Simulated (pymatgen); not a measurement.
# CaCl₂ seen with X-rays and with neutrons

CaCl₂ in the orthorhombic space group Pnnm, a = 6.240 Å, b = 6.430 Å and c = 4.200 Å. The two patterns below are simulations from the same structure, for Cu Kα radiation (1.5418 Å) and neutrons of 1.909 Å (without magnetic scattering). The axis Q = 4π sin θ/λ doesn’t depend on the wavelength, so lines of the same planes stand at the same place.

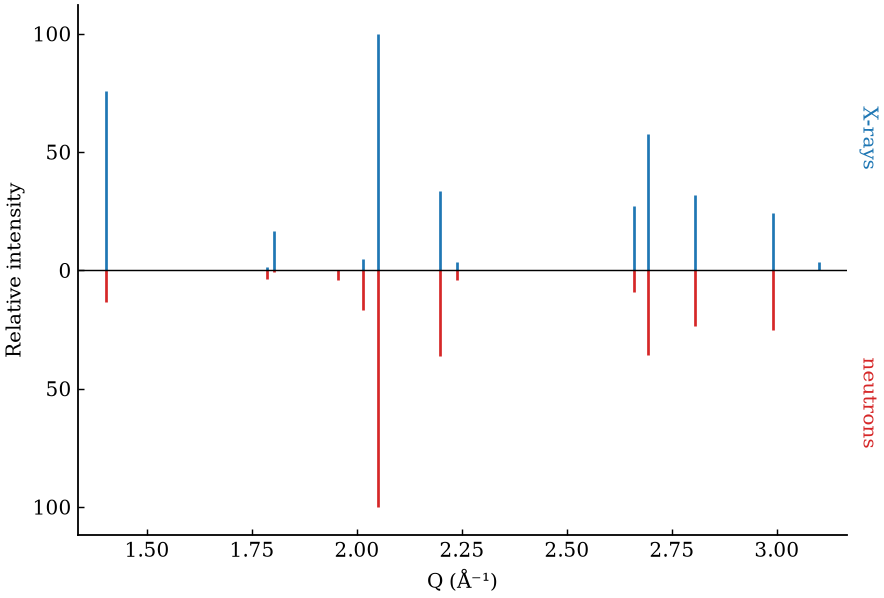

(111), at d = 3.063 Å, is the strongest line with both in the range shown. (110) goes from 76 % with X-rays to 13 % with neutrons. X-rays scatter from electrons, so Ca with 20 of them outweighs Cl with 17, and the atoms' scattering falls off towards high Q. Neutrons scatter from nuclei, without such a fall-off, and with scattering lengths that have nothing to do with the number of electrons: 4.7 fm for Ca and 9.6 fm for Cl. Both patterns are scaled to their strongest line in the range shown; lines under about 0.5 % are missing.

Run times and hardware (pymatgen, CaCl2), all on 1 thread of Arm Neoverse V2, shared host:

| run | wall time |
| --- | --- |
| X-ray powder pattern | 1.3 s |
| neutron powder pattern | 1.3 s |
